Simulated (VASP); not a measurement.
# Magnetic order in a calculation of PrSF

PrSF in the tetragonal space group P4/nmm. Collinear spins, LDA in VASP. Arrows show the moments; their direction in space is only a way to draw them. Other atoms are drawn small. Thin lines mark a cell that repeats in the calculation.

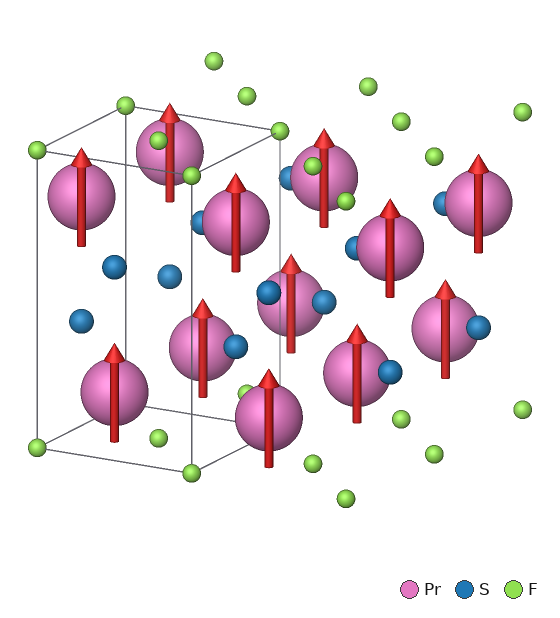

The Pr atoms carry 1.93 μB each, as VASP attributes them to the atoms. All Pr moments point the same way: the order is ferromagnetic. Without a Hubbard U, LDA tends to make the moments of such a compound too small and may leave it a metal where the real one insulates. Whether this order is the lowest in energy takes runs of other orders to tell.

Cost of the run (VASP, SCF and DOS, LDA, spin-polarised, PrSF, 6 atoms, k-mesh 4×4×3, cutoff 480 eV): 36 s of wall time on 2 MPI ranks of Intel Xeon 6975P-C (Granite Rapids), shared host.
